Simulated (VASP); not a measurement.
# Heat capacity of Sr from its phonons

Sr in the hexagonal space group P6₃/mmc, with a = 4.090 Å and c = 6.719 Å. The phonons behind the curve were computed with LDA in VASP by finite displacements in a 3 × 3 × 2 supercell.

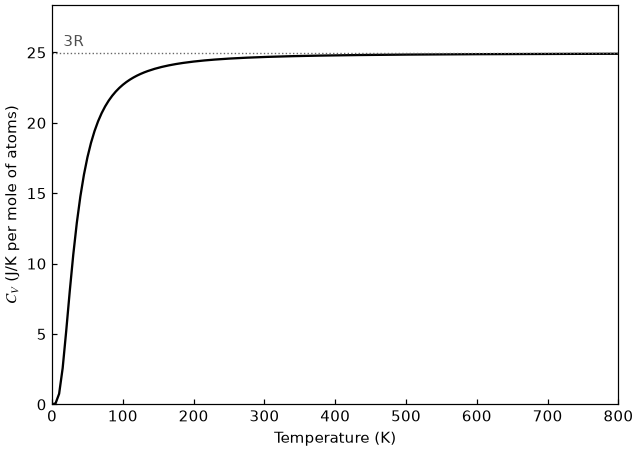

At 300 K the heat capacity is 24.7 J/K per mole of atoms, 99 % of the classical 3R = 24.9. It passes half of the classical value at 34 K. The highest phonon frequency is 107 cm⁻¹, which corresponds to 153 K: far below that temperature the stiffest modes are hardly excited. The calculation is harmonic and at constant volume, so a measured heat capacity at constant pressure lies somewhat higher at high temperature.

Sr normally takes another structure (Fm3̄m).

Measured cost: 1.7 h on 4 MPI ranks of AMD EPYC 9R45 (Zen 5), shared host (VASP, finite displacements, LDA, Sr, 36 atoms, k-mesh 3×3×3, cutoff 350 eV).
